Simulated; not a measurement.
# LaIrSi (LaSiIr-type): from the first guess to the electronic structure, part 4 of 4

Aim: bring LaIrSi (LaSiIr-type) to zero pressure, then compute its bands, density of states and charges.

DFT r²SCAN, scalar-relativistic, plane waves, PAW (the target; the first runs use scalar-relativistic PBE).

### 7 The electronic structure

The input, input.yaml:

```yaml
crystal:
  lattice:
    - [6.4138761381, 0.0, 0.0]
    - [0.0, 6.4138761381, 0.0]
    - [0.0, 0.0, 6.4138761381]
  atoms:
    - { symbol: La, position: [0.1391638995, 0.1391638995, 0.1391638995] }
    - { symbol: La, position: [0.3608361005, 0.8608361005, 0.6391638995] }
    - { symbol: La, position: [0.6391638995, 0.3608361005, 0.8608361005] }
    - { symbol: La, position: [0.8608361005, 0.6391638995, 0.3608361005] }
    - { symbol: Si, position: [0.8433121899, 0.8433121899, 0.8433121899] }
    - { symbol: Si, position: [0.6566878101, 0.1566878101, 0.3433121899] }
    - { symbol: Si, position: [0.3433121899, 0.6566878101, 0.1566878101] }
    - { symbol: Si, position: [0.1566878101, 0.3433121899, 0.6566878101] }
    - { symbol: Ir, position: [0.4241457197, 0.4241457197, 0.4241457197] }
    - { symbol: Ir, position: [0.0758542803, 0.5758542803, 0.9241457197] }
    - { symbol: Ir, position: [0.9241457197, 0.0758542803, 0.5758542803] }
    - { symbol: Ir, position: [0.5758542803, 0.9241457197, 0.0758542803] }
basis:
  ecutwfc: 500
  ecutrho_ratio: 4
kpoints:
  mp_grid: { grid: [4, 4, 4] }
  band_path:
    path:
      - [[0.0, 0.0, 0.0], [0.0, 0.5, 0.0], [0.5, 0.5, 0.0], [0.0, 0.0, 0.0], [0.5, 0.5, 0.5], [0.0, 0.5, 0.0]]
      - [[0.5, 0.5, 0.5], [0.5, 0.5, 0.0], [0.5, 0.0, 0.0]]
    npoints: 10
hamiltonian:
  xc: r2scan
scf:
  occupations: { method: gaussian, width: 0.05 }
  n_extra_bands: 48
output:
  forces: true
  stress: true
  eigenvalues: true
  populations: true
  hubbard: { sites: [{ species: La, l: f }] }
  dos: { projected: true, de: 0.02, nscf_kmesh: { grid: [6, 6, 6] } }
  bader: false
  write_density: true
  write_potential: true
  elf: true
  volumetric_format: npy
```

Run with:

```sh
$ dft run input.yaml --threads 4 --pin off --max-ram 8192MiB --backend cpu --events-out ev --progress --plain --runs-dir out
```

What it wrote:

```text
Warning: RAYON_NUM_THREADS=4 ignored (pool sized by the plan → 4); use --threads N
La: projections on atomic orbitals take those of the free atom [Kr 4d10] 4f0 5s2 5p6 5d1 6s2, of charge +0.00 (hamiltonian.pseudopotentials.projection_atoms); the dataset's partial waves leave at most 1.9e-5 of an orbital's norm unspanned inside its sphere
scf.n_extra_bands = 48 over 64 filled bands (N_el = 128.0): the run solves 112 bands
Engine: dft, x86_64-unknown-linux-gnu
Pseudopotentials: kind: paw
Pseudopotential: La, paw, valence charge 11, recommended cutoff 500 eV (meta_gga), La.paw
Pseudopotential: Si, paw, valence charge 4, recommended cutoff 500 eV (meta_gga), Si.paw
Pseudopotential: Ir, paw, valence charge 17, recommended cutoff 500 eV (meta_gga), Ir.paw
Functional definition: r2SCAN
  parameter k0 = 0.174
  parameter k1 = 0.065
  parameter a1 = 4.9479
  exchange = r2scan_x(k0 = k0, k1 = k1, a1 = a1)
  correlation = r2scan_c
Crystal: 12 atoms, lattice volume = 263.853 Å³
Basis set: ecut = 500 eV, 6667 PW (Γ), exchange–correlation on 192×192×192 points (64 copies of the dense FFT grid, shifted against one another)
Bands: 112, of which v1, the nominal top of the filled ones, is band 64 counted from 1 (63 counted from 0)
Symmetry: 12 space group operations
Space group: P213 (ITA 198), of the structure as read, at distance tolerance 6.4e-5 Å
k-points: 11 of 64 (time reversal used)
Non-local potential: La, projectors of the file, l = 0: 3, l = 1: 2, l = 2: 2, l = 3: 3
Non-local potential: Si, projectors of the file, l = 0: 2, l = 1: 2, l = 2: 2
Non-local potential: Ir, projectors of the file, l = 0: 3, l = 1: 2, l = 2: 2, l = 3: 1
PAW form: soft (Blöchl's): semilocal exchange-correlation on the pseudo side does not see the compensation charge
PAW frozen core: La, regenerated for the run's functional (the file was generated under x = pbe(κ = 0.804, μ = 0.2195149727645171), c = pbe(β = 0.06672455060314922))
PAW frozen core: Si, regenerated for the run's functional (the file was generated under x = pbe(κ = 0.804, μ = 0.2195149727645171), c = pbe(β = 0.06672455060314922))
PAW frozen core: Ir, regenerated for the run's functional (the file was generated under x = pbe(κ = 0.804, μ = 0.2195149727645171), c = pbe(β = 0.06672455060314922))
PAW one-centre angular grid: La, 974 points (default); XC on 160 Gauss nodes
PAW one-centre angular grid: Si, 302 points (default); XC on 160 Gauss nodes
PAW one-centre angular grid: Ir, 590 points (default); XC on 160 Gauss nodes
Initial density: superposition of atomic densities (neutral atoms: chi_scale 0, normalization atom), corrected by the library's trained network
Initial wavefunctions: pseudopotential atomic-orbital guess
Functional: x = r2scan, c = r2scan; τ floored in thin density (d = 2e-4 eV/Å³)
SCF iter   1: F=—  HF=-75423.022105 eV  |F-HF|=—  |Δ(HF+E_count)|=         —  Δρ=1.67e-2  dr2=1.72e0  dr2_τ=3.74e-1  ethr=1.77e-3  ⟨swp⟩=6.0  Hψ=4936  notcnv=0  defer=1
preconditioner: auto → Resta (q_TF=auto, 2.418 Å⁻¹)  ε∞=5.2  [insulator: Δε(μ)=0.050 eV  Ē_g=10.404 eV  σ=0.050 eV  W_gap=0.50  n_scr=80 (ndim 8)  ℏωp=21.4 eV  f_vac=0.000  D(μ)=7.35/eV (n_scr^D=56)  ε∞_Penn≈5.2]
SCF iter   2: F=—  HF=-75423.018652 eV  |F-HF|=—  |Δ(HF+E_count)|=   3.45e-3  Δρ=7.55e-3  dr2=1.66e-1  dr2_τ=1.36e-1  ethr=1.34e-3  ⟨swp⟩=2.3  Hψ=1670  notcnv=0  defer=466
preconditioner: auto → Kerker (q_TF=auto, 2.418 Å⁻¹)  [metal: Δε(μ)=0.050 eV  Ē_g=10.076 eV  σ=0.050 eV  W_gap=0.46  n_scr=80 (ndim 8)  ℏωp=21.4 eV  f_vac=0.000  D(μ)=8.10/eV (n_scr^D=56)]
SCF iter   3: F=—  HF=-75423.012864 eV  |F-HF|=—  |Δ(HF+E_count)|=   5.79e-3  Δρ=3.21e-3  dr2=4.09e-2  dr2_τ=1.36e-3  ethr=1.30e-4  ⟨swp⟩=2.0  Hψ=1136  notcnv=0  defer=466
SCF iter   4: F=—  HF=-75423.009344 eV  |F-HF|=—  |Δ(HF+E_count)|=   3.52e-3  Δρ=8.24e-4  dr2=1.93e-3  dr2_τ=1.77e-4  ethr=3.20e-5  ⟨swp⟩=2.2  Hψ=1160  notcnv=0  defer=466
SCF iter   5: F=—  HF=-75423.009751 eV  |F-HF|=—  |Δ(HF+E_count)|=   4.07e-4  Δρ=2.57e-4  dr2=3.41e-4  dr2_τ=9.41e-6  ethr=1.51e-6  ⟨swp⟩=2.0  Hψ=1064  notcnv=0  defer=466
SCF iter   6: F=—  HF=-75423.009800 eV  |F-HF|=—  |Δ(HF+E_count)|=   4.84e-5  Δρ=4.36e-5  dr2=6.45e-6  dr2_τ=2.70e-7  ethr=2.67e-7  ⟨swp⟩=2.1  Hψ=1124  notcnv=0  defer=466
SCF iter   7: F=—  HF=-75423.010184 eV  |F-HF|=—  |Δ(HF+E_count)|=   3.85e-4  Δρ=1.18e-5  dr2=5.85e-7  dr2_τ=6.71e-9  ethr=5.04e-9  ⟨swp⟩=2.0  Hψ=1754  notcnv=0  defer=466
SCF iter   8: F=-75423.010185 eV  HF=-75423.010185 eV  |F-HF|=8.31e-9  |Δ(HF+E_count)|=   3.41e-7  Δρ=3.44e-6  dr2=5.57e-8  dr2_τ=3.12e-9  ethr=7.81e-11  ⟨swp⟩=13.9  Hψ=9023  notcnv=0
SCF 1 converged in 8 iterations: F = -75423.010185 eV  dr2 = 5.57e-8
NSCF: frozen V_eff on 72 k-points
NSCF: frozen V_eff on 24 k-points
SCF converged after 8 iterations
Free energy (F): -75423.010185 eV
Harris-Foulkes:  -75423.010185 eV  (|F-HF|=8.31e-9)
Internal energy: -75423.000239 eV  (E = F + TS)
E sigma→0 (E₀):  -75423.005212 eV
Entropy (-TS):   -0.009945 eV (-0.829 meV/atom)
Fermi energy:    13.467758 eV
--- Per-component energies (eV) ---
  E_band       = -1116.932017
  E_kinetic    = 3432.546096
  E_local      = -9484.433825  (includes V_loc(G=0)·N_el)
  E_nonlocal   = 776.801827
  E_hartree    = 3721.464032
  E_xc         = -1761.998639
  E_vxc        = -2184.983635  (∫ρ·V_xc dr)
  E_paw        = -60830.638219  (= ΣΔE_a)
  E_vpaw       = -1225.602093  (= ΣTr[D̂ρ^β])
  E_aug_tail   = -0.000042  (compensation charges beyond the density's cutoff)
  E_vtau       = 125.828145  (kinetic-family band-sum trace: ∫τ·v_τ [+ j·A + Jᵃ·Aᵃ] dr)
  E_ewald      = -11275.442212
  E_core_change = -1.299256  (= ΣΔE_core)
  E_smearing   = -0.009945  (= −TS)
  E_closure    = 0.000000  (closes the sum)
  Σ components = -75423.010185   (vs F -75423.010185, Δ=0.00e0)
--- Forces (eV/Å), atoms counted from 1 ---
  atom   1  La    -0.00535966    -0.00535966    -0.00535966
  atom   2  La     0.00535966     0.00535966    -0.00535966
  atom   3  La    -0.00535966     0.00535966     0.00535966
  atom   4  La     0.00535966    -0.00535966     0.00535966
  atom   5  Si    -0.00494578    -0.00494578    -0.00494578
  atom   6  Si     0.00494578     0.00494578    -0.00494578
  atom   7  Si    -0.00494578     0.00494578     0.00494578
  atom   8  Si     0.00494578    -0.00494578     0.00494578
  atom   9  Ir     0.00679097     0.00679097     0.00679097
  atom  10  Ir    -0.00679097    -0.00679097     0.00679097
  atom  11  Ir     0.00679097    -0.00679097    -0.00679097
  atom  12  Ir    -0.00679097     0.00679097    -0.00679097
  max |Σ_I F_I| component: 4.51e-17 eV/Å
--- Stress (GPa, compression-positive) ---
        0.007980       0.000000       0.000000
        0.000000       0.007980       0.000000
        0.000000       0.000000       0.007980
  P = ⅓ Tr σ = 0.0080 GPa (0.080 kbar)
--- Band table (eV; the first three rows and the last of 11) ---
  k-point 0: bands = ["-80.0011", "-80.0010", "-80.0010", "-80.0010", "-36.4129", "-36.4129", "-36.4129", "-36.4093", "-36.4093", "-36.4084", "-36.4084", "-36.4084", "-36.1744", "-36.1744", "-36.1744", "-36.1724", "-20.2334", "-20.1525", "-20.1525", "-20.1525", "-3.7590", "-3.7590", "-3.7590", "-3.6714", "-3.6714", "-3.6714", "-3.4605", "-3.4605", "-3.3344", "-3.3344", "-3.3344", "-3.3179", "3.5461", "5.2929", "5.2929", "5.2929", "8.4488", "8.4488", "8.4488", "9.2949", "9.2949", "9.2949", "9.9626", "9.9626", "10.1232", "10.1232", "10.1232", "10.6837", "10.6837", "10.6837", "10.8904", "10.8904", "10.9186", "11.3359", "11.3359", "11.3359", "11.8973", "11.8973", "11.8973", "11.9014", "13.0070", "13.0070", "13.0070", "13.4726", "13.4726", "14.5556", "14.5556", "14.5556", "14.7248", "14.7248", "14.7248", "15.3723", "15.7561", "15.8244", "15.8244", "15.9277", "15.9277", "15.9277", "15.9992", "15.9992", "15.9992", "16.1135", "16.1135", "16.1135", "16.1838", "16.1838", "16.1838", "16.2188", "16.2302", "16.2302", "16.2302", "16.2516", "16.2516", "16.2652", "16.2652", "16.2652", "16.2818", "16.2818", "16.2818", "16.7114", "16.7114", "16.7114", "17.5063", "17.5063", "17.9065", "17.9907", "17.9907", "17.9907", "19.0179", "19.1172", "19.1172", "19.1172"]
  k-point 1: bands = ["-80.0011", "-80.0011", "-80.0010", "-80.0010", "-36.4136", "-36.4132", "-36.4116", "-36.4092", "-36.4090", "-36.4088", "-36.4087", "-36.4083", "-36.1747", "-36.1745", "-36.1739", "-36.1726", "-20.2239", "-20.1728", "-20.1500", "-20.1439", "-3.8245", "-3.7921", "-3.7455", "-3.6915", "-3.6531", "-3.5568", "-3.4739", "-3.4266", "-3.3629", "-3.3461", "-3.3435", "-3.3387", "3.7950", "4.8703", "5.3397", "5.5368", "8.1359", "8.5038", "8.7865", "9.0527", "9.2405", "9.4592", "9.5984", "9.9049", "10.1363", "10.1384", "10.3267", "10.5338", "10.7652", "10.8272", "10.8430", "10.9472", "11.1142", "11.2337", "11.3182", "11.3389", "11.4266", "11.8827", "12.4408", "12.5276", "12.6233", "12.7282", "12.9307", "13.1065", "13.5180", "14.2873", "14.5387", "14.5647", "14.6199", "14.8165", "15.1590", "15.4356", "15.7407", "15.8260", "15.8332", "15.8754", "15.8983", "15.9756", "16.0066", "16.0303", "16.0680", "16.0860", "16.0927", "16.1347", "16.1699", "16.1889", "16.1903", "16.2185", "16.2269", "16.2284", "16.2391", "16.2438", "16.2553", "16.2610", "16.2710", "16.2792", "16.2919", "16.3220", "16.3724", "16.5350", "16.7334", "16.8809", "17.3011", "17.5251", "17.8647", "17.9212", "18.1698", "18.2482", "18.8620", "18.9802", "19.0269", "19.1449"]
  k-point 2: bands = ["-80.0011", "-80.0011", "-80.0010", "-80.0010", "-36.4136", "-36.4136", "-36.4100", "-36.4100", "-36.4090", "-36.4090", "-36.4085", "-36.4085", "-36.1747", "-36.1747", "-36.1731", "-36.1731", "-20.2001", "-20.2001", "-20.1450", "-20.1450", "-3.8334", "-3.8334", "-3.7369", "-3.7369", "-3.5472", "-3.5472", "-3.4453", "-3.4453", "-3.3660", "-3.3660", "-3.3595", "-3.3595", "4.3439", "4.3439", "5.4786", "5.4786", "8.2561", "8.2561", "8.9015", "8.9015", "9.3534", "9.3534", "9.7312", "9.7312", "10.1588", "10.1588", "10.3502", "10.3502", "10.8884", "10.8884", "10.9756", "10.9756", "11.0143", "11.0143", "11.4228", "11.4228", "11.6570", "11.6570", "12.3261", "12.3261", "12.7879", "12.7879", "12.9497", "12.9497", "14.0238", "14.0238", "14.4123", "14.4123", "14.5828", "14.5828", "15.6043", "15.6043", "15.7532", "15.7532", "15.8116", "15.8116", "15.9654", "15.9654", "16.0207", "16.0207", "16.0660", "16.0660", "16.1066", "16.1066", "16.1743", "16.1743", "16.1980", "16.1980", "16.2318", "16.2318", "16.2520", "16.2520", "16.2588", "16.2588", "16.2723", "16.2723", "16.3008", "16.3008", "16.5551", "16.5551", "16.8739", "16.8739", "17.1637", "17.1637", "17.8282", "17.8282", "18.3803", "18.3803", "18.9396", "18.9396", "19.2397", "19.2397"]
  k-point 10: bands = ["-80.0011", "-80.0011", "-80.0011", "-80.0011", "-36.4124", "-36.4124", "-36.4124", "-36.4124", "-36.4083", "-36.4083", "-36.4083", "-36.4083", "-36.1739", "-36.1739", "-36.1739", "-36.1739", "-20.1723", "-20.1723", "-20.1723", "-20.1723", "-3.8521", "-3.8521", "-3.8521", "-3.8521", "-3.4583", "-3.4583", "-3.4583", "-3.4583", "-3.3472", "-3.3472", "-3.3472", "-3.3472", "5.0025", "5.0025", "5.0025", "5.0025", "9.1458", "9.1458", "9.1458", "9.1458", "9.2697", "9.2697", "9.2697", "9.2697", "9.6767", "9.6767", "9.6767", "9.6767", "10.7326", "10.7326", "10.7326", "10.7326", "11.1252", "11.1252", "11.1252", "11.1252", "11.5885", "11.5885", "11.5885", "11.5885", "13.9305", "13.9305", "13.9305", "13.9305", "14.0944", "14.0944", "14.0944", "14.0944", "15.2477", "15.2477", "15.2477", "15.2477", "15.8078", "15.8078", "15.8078", "15.8078", "15.9245", "15.9245", "15.9245", "15.9245", "16.0946", "16.0946", "16.0946", "16.0946", "16.1798", "16.1798", "16.1798", "16.1798", "16.2836", "16.2836", "16.2836", "16.2836", "16.3028", "16.3028", "16.3028", "16.3028", "16.8472", "16.8472", "16.8472", "16.8472", "16.9752", "16.9752", "16.9752", "16.9752", "17.4876", "17.4876", "17.4876", "17.4876", "18.2076", "18.2076", "18.2076", "18.2076"]
--- Löwdin populations: 12 sites ---
  site symbol       q [e]
     0     La     10.6994
     1     La     10.6994
     2     La     10.6994
     3     La     10.6994
     4     Si      4.2432
     5     Si      4.2432
     6     Si      4.2432
     7     Si      4.2432
     8     Ir     16.8453
     9     Ir     16.8453
    10     Ir     16.8453
    11     Ir     16.8453
  spilling = 0.006629 (of n_electrons = 128.000000)
--- Occupation matrices: 4 shells (Löwdin-built; ε = 2.00e-2, provisional) ---
  La0 f_4F: site group C3 (3)
  La0 f_4F -      Tr n = 0.1045  λ = 0.011 0.011 0.012 0.015 0.018 0.018 0.019  [7× z3 0.14 E(0.57)]
  La1 f_4F: site group C3 (3)
  La1 f_4F -      Tr n = 0.1045  λ = 0.011 0.011 0.012 0.015 0.018 0.018 0.019  [7× z3 0.14 E(0.57)]
  La2 f_4F: site group C3 (3)
  La2 f_4F -      Tr n = 0.1045  λ = 0.011 0.011 0.012 0.015 0.018 0.018 0.019  [7× z3 0.14 E(0.57)]
  La3 f_4F: site group C3 (3)
  La3 f_4F -      Tr n = 0.1045  λ = 0.011 0.011 0.012 0.015 0.018 0.018 0.019  [7× z3 0.14 E(0.57)]
  Tr n, λ and their labels are of the run-group-symmetrised matrices; stabiliser: 24 of 24 elements of G0×{1,Θ} (closed), max defect 8.6e-17 at τ = 4.2e-3
```

Wall time 83 s (4 threads of Intel Xeon Platinum 8259CL at 2.50GHz (Skylake/Cascade Lake), shared host); peak memory 2.5 GiB.

In short: volume 21.988 Å³/atom, pressure 0.01 GPa, metallic.

Levels next to the Fermi level at the named points, in eV from the Fermi level:

```csv
point,filled,empty
Γ,-0.46 -0.46 -0.46,0.01 0.01 1.09
X,-0.68 -0.52 -0.52,0.56 0.56 0.94
M,-0.78 -0.70 -0.70,0.82 0.82 1.53
R,-1.88 -1.88 -1.88,0.46 0.46 0.46
X1,-0.68 -0.52 -0.52,0.56 0.56 0.94
```

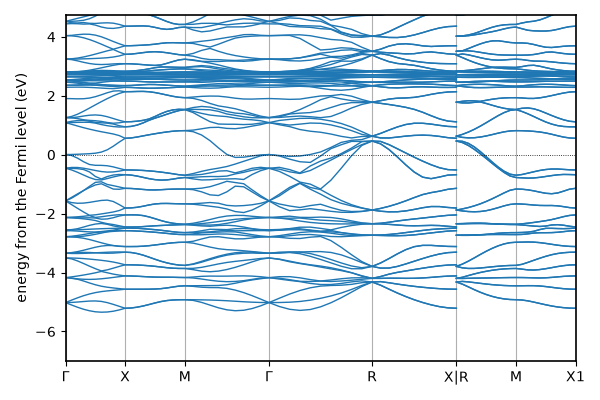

Bands along the path. Levels are joined in order of energy over 10 intervals a leg, so crossings can look like kinks. Deeper bands lie below the window.

Counts of states by energy window, in eV from the Fermi level:

```csv
from,to,total,La 4f,Ir 5d,La 5d,Si 3p
-7,-6,0.00,0.00,0.00,0.00,0.00
-6,-5,3.01,0.02,0.67,0.33,1.26
-5,-4,9.72,0.06,5.13,0.74,2.94
-4,-3,10.47,0.06,5.89,1.05,2.71
-3,-2,17.16,0.22,13.32,1.78,0.59
-2,-1,7.92,0.15,4.21,1.29,1.22
-1,0,7.72,0.29,2.19,2.06,2.14
0,1,5.73,0.40,0.88,2.94,0.78
1,2,10.18,3.53,1.06,3.69,0.91
2,3,52.84,46.54,1.26,3.58,0.72
3,4,11.55,2.99,0.93,5.80,0.75
```

Below -7 eV the file holds 8.0 more states, down to its end at -10 eV.

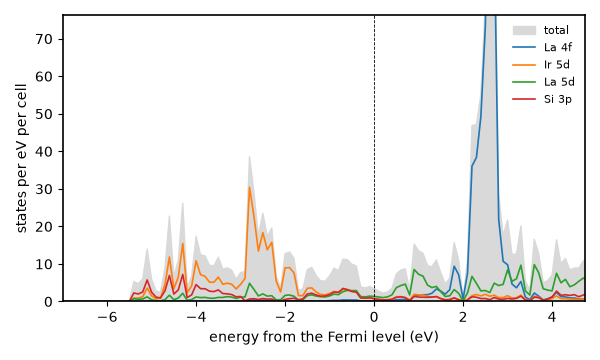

Total and projected density of states, in bins of 0.1 eV; the range shown is -7 to 4.74 eV. The tallest peak, 133 states per eV at 2.6 eV, runs off the scale.

The projection uses the shells of the potentials' files: it has no valence p orbitals on Ir, so such weight is missing from the shares.

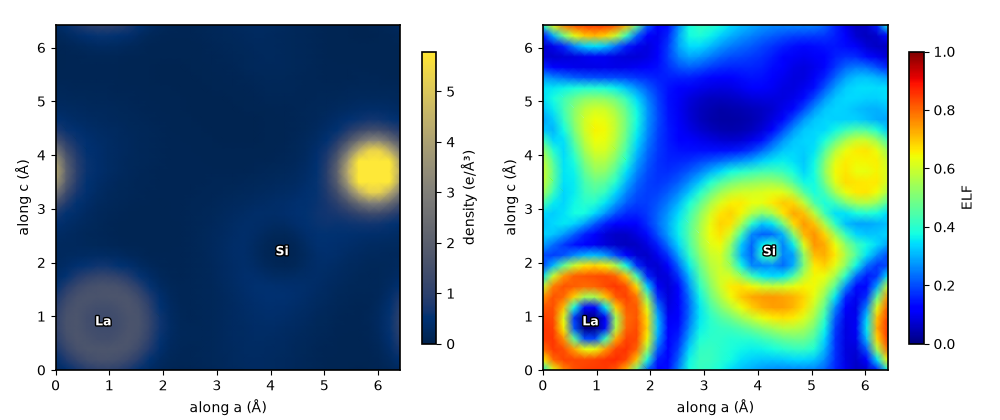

Density (left) and ELF (right) in a lattice plane of the grid's cell (edges 6.41 and 6.41 Å, at 0.139 of the third edge), which holds La and Si. Only atoms in the plane are labelled; the density scale stops at 5.79 e/Å³. Both are smooth fields of the valence electrons: close to the nuclei they are not physical.

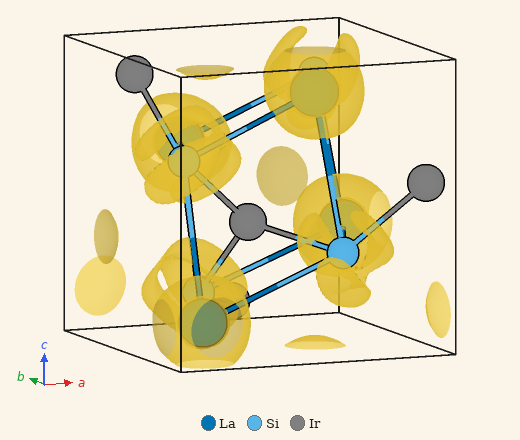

Surface of ELF = 0.70, drawn in one cell.

The highest ELF values outside the cores: 0.76 beside Si, off the lines to its neighbours, 0.9 Å from Si; 0.76 on the Si–Ir line, 0.9 Å from Si; 0.48 beside Ir, off the lines to its neighbours, 1.6 Å from Ir.

### 8 Outcome

This closing draws on all 4 parts. Changes of volume or cell count from the first structure of part 1.

| quantity | value |
| --- | --- |
| space group | P2_13 (No. 198) |
| conventional cell | a = 6.414 Å, b = 6.414 Å, c = 6.414 Å, α = 90.00°, β = 90.00°, γ = 90.00° |
| volume | 21.988 Å³/atom |
| pressure | 0.01 GPa |
| gap | none (metal) |
| states at the Fermi level | about 4.8 (mean within 0.5 eV; 3.3 at the level itself) per eV per cell |
| highest ELF outside the cores | 0.76, about 0.9 Å from Si |

In words: Over the 4 runs shown the cell moved from 21.68 to 21.99 Å³/atom, a change of +1.4 %, where the pressure is zero within 0.01 GPa. r²SCAN puts the volume about 1 % below the PBE estimate. It comes out metallic; the largest share of the states at the Fermi level is La 5d (41 % of the projected weight, then Ir 5d with 24 %). Spin–orbit coupling is left out, though the cell holds Ir; in elements this heavy it can shift levels and gaps by tenths of an eV.
